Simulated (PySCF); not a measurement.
**PBE0/cc-pVTZ run of BOF (SMILES O=BF)**

What is the energy change on altering one bond length of BOF at PBE0/cc-pVTZ? Input form: a Python script.

The results are computed with PySCF 2.14.0.

4 further runs of the same task are left out: 1 that didn't finish, 3 set aside as unsound or not needed. Runs told in other sessions of the task aren't counted.

## 1. The system as given

BOF has 3 atoms, charge 0, and is taken as a singlet. As SMILES, `O=BF`. The shape is that of a PBE0-D4/def2-TZVP optimisation.

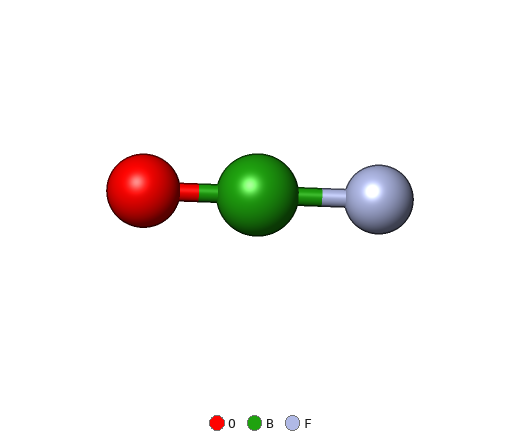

Viewed from a chosen angle; oxygen red, boron green, fluorine light blue.

## 2. The energy at PBE0/cc-pVTZ

Input file job.py:

```python
# O=BF
from pyscf import gto, dft

molecule = gto.Mole()
molecule.atom = [
    ('O', (0.983100, -0.565100, 0.479900)),
    ('B', (0.020300, -0.011600, 0.009900)),
    ('F', (-1.003400, 0.576800, -0.489800)),
]
molecule.spin = 0
molecule.verbose = 4
molecule.basis = 'cc-pvtz'
molecule.charge = 0
molecule.max_memory = 1860
molecule.build()

calc0 = dft.RKS(molecule, xc='pbe0')
calc0.conv_tol = 1e-10
calc0.grids.level = 5
calc0.kernel()
if not calc0.converged:
    calc0 = calc0.newton().run(calc0.mo_coeff, calc0.mo_occ)

e_tot = calc0.e_tot
print(f'total energy: {e_tot:.8f} hartree')
```

Run with:

```
OMP_NUM_THREADS=1 python job.py
```

The log of the run:

```text
PySCF version 2.14.0

[INPUT] num. atoms = 3
[INPUT] num. electrons = 22
[INPUT] charge = 0
[INPUT] spin (= nelec alpha-beta = 2S) = 0
[INPUT] symmetry False subgroup None
[INPUT] Mole.unit = angstrom
[INPUT] Symbol           X                Y                Z      unit          X                Y                Z       unit  Magmom
[INPUT]  1 O      0.983100000000  -0.565100000000   0.479900000000 AA    1.857789753060  -1.067884232992   0.906879567179 Bohr   0.0
[INPUT]  2 B      0.020300000000  -0.011600000000   0.009900000000 AA    0.038361440329  -0.021920823045   0.018708288633 Bohr   0.0
[INPUT]  3 F     -1.003400000000   0.576800000000  -0.489800000000 AA   -1.896151193389   1.089994028649  -0.925587855812 Bohr   0.0

nuclear repulsion = 51.4389501540037
number of shells = 27
number of NR pGTOs = 126
number of NR cGTOs = 90
basis = cc-pvtz
ecp = {}

******** <class 'pyscf.dft.rks.RKS'> ********
method = RKS
initial guess = minao
damping factor = 0
level_shift factor = 0
DIIS = <class 'pyscf.scf.diis.CDIIS'>
diis_start_cycle = 1
diis_space = 8
diis_damp = 0
SCF conv_tol = 1e-10
SCF conv_tol_grad = None
SCF max_cycles = 50
direct_scf = True
direct_scf_tol = 1e-13
XC library pyscf.dft.libxc version 7.0.0
    S. Lehtola, C. Steigemann, M. J.T. Oliveira, and M. A.L. Marques.,  SoftwareX 7, 1–5 (2018)
XC functionals = pbe0
radial grids:
    Treutler-Ahlrichs [JCP 102, 346 (1995); DOI:10.1063/1.469408] (M4) radial grids

becke partition: Becke, JCP 88, 2547 (1988); DOI:10.1063/1.454033
pruning grids: <function nwchem_prune>
grids dens level: 5
symmetrized grids: False
atomic radii adjust function: <function treutler_atomic_radii_adjust>
small_rho_cutoff = 0
Set gradient conv threshold to 1e-05
Initial guess from minao.
tot grids = 130016
init E= -200.126127305541
  HOMO = -0.480686982792363  LUMO = -0.0505208022989763  gap/eV = 11.70542
cycle= 1 E= -199.716739128116  delta_E= 0.409  |g|= 0.899  |ddm|= 1.61
  HOMO = -0.236197109842285  LUMO = 0.00171292602975015  gap/eV = 6.47386
cycle= 2 E= -199.085099833192  delta_E= 0.632  |g|= 1.98  |ddm|= 1.12
  HOMO = -0.380062782902562  LUMO = 0.0041621666818461  gap/eV = 10.45529
cycle= 3 E= -199.859794674881  delta_E= -0.775  |g|= 0.235  |ddm|= 0.827
  HOMO = -0.371474362572304  LUMO = -0.00275555037756803  gap/eV = 10.03335
cycle= 4 E= -199.867758120789  delta_E= -0.00796  |g|= 0.0898  |ddm|= 0.109
  HOMO = -0.375553766891352  LUMO = -0.00348639837249287  gap/eV = 10.12447
cycle= 5 E= -199.868794083087  delta_E= -0.00104  |g|= 0.0117  |ddm|= 0.0281
  HOMO = -0.375255578385134  LUMO = -0.00224261903503553  gap/eV = 10.15020
cycle= 6 E= -199.868821299129  delta_E= -2.72e-05  |g|= 0.00272  |ddm|= 0.00599
  HOMO = -0.375839640604399  LUMO = -0.00240118180580673  gap/eV = 10.16178
cycle= 7 E= -199.868822631275  delta_E= -1.33e-06  |g|= 0.000336  |ddm|= 0.00124
  HOMO = -0.375843577279921  LUMO = -0.00238639271384855  gap/eV = 10.16229
cycle= 8 E= -199.868822651551  delta_E= -2.03e-08  |g|= 3.53e-05  |ddm|= 0.000155
  HOMO = -0.375843448141973  LUMO = -0.00238646750675997  gap/eV = 10.16228
cycle= 9 E= -199.868822651804  delta_E= -2.53e-10  |g|= 4.82e-06  |ddm|= 1.86e-05
  HOMO = -0.375843192592499  LUMO = -0.00238632999688804  gap/eV = 10.16228
cycle= 10 E= -199.86882265181  delta_E= -6.2e-12  |g|= 8.78e-07  |ddm|= 3.21e-06
  HOMO = -0.375843428326146  LUMO = -0.00238637303006328  gap/eV = 10.16228
Extra cycle  E= -199.86882265181  delta_E= 6.82e-13  |g|= 1.23e-06  |ddm|= 7.68e-07
converged SCF energy = -199.86882265181
total energy: -199.86882265 hartree
```

Wall time 7.2 s (1 thread of Arm Neoverse V2, shared host); peak memory 0.42 GiB.

## 3. The distorted shape at the same level

Input file input.xyz:

```xyz
3

O      2.138439    -1.229288     1.043890
B      0.020300    -0.011600     0.009900
F     -1.003400     0.576800    -0.489800
```

Input file input.py:

```python
from pyscf import gto, dft

mol = gto.Mole()
mol.atom = 'input.xyz'
mol.verbose = 3
mol.spin = 0
mol.charge = 0
mol.max_memory = 1860
mol.basis = 'cc-pvtz'
mol.build()

calc0 = dft.RKS(mol)
calc0.xc = 'pbe0'
calc0.grids.level = 5
calc0.conv_tol = 1e-10
calc0.kernel()
if not calc0.converged:
    calc0 = calc0.newton().run(calc0.mo_coeff, calc0.mo_occ)

energy = calc0.e_tot
print('E = %.10f Eh' % energy)
```

Run with:

```
OMP_NUM_THREADS=1 python input.py
```

The log of the run:

```text
converged SCF energy = -199.516707936743
E = -199.5167079367 Eh
```

Run time: 7.8 s. Hardware: 1 thread of Arm Neoverse V2, shared host; peak memory 0.43 GiB.

## 4. Summary of results

At PBE0/cc-pVTZ:

| quantity | value |
| --- | --- |
| first shape: total energy | -199.86882 Eh |
| first shape: dipole moment | 2.11 D |
| first shape: HOMO energy | -10.23 eV |
| first shape: LUMO energy | -0.06 eV |
| first shape: HOMO–LUMO gap | 10.16 eV |
| distorted shape: total energy | -199.51671 Eh |
| distorted shape: dipole moment | 3.79 D |
| distorted shape: HOMO energy | -8.03 eV |
| distorted shape: LUMO energy | -4.92 eV |
| distorted shape: HOMO–LUMO gap | 3.11 eV |
| energy change with the O1–B2 bond stretched from 1.206 to 2.653 Å | 9.582 eV |

In words: With the O1–B2 bond stretched from 1.206 to 2.653 Å the energy rises by 9.58 eV (221 kcal/mol). A restricted reference can't describe the breaking bond well at this length. Mulliken charges (distorted shape) run from -0.23 on O1 to +0.26 on B2; they depend strongly on the basis.
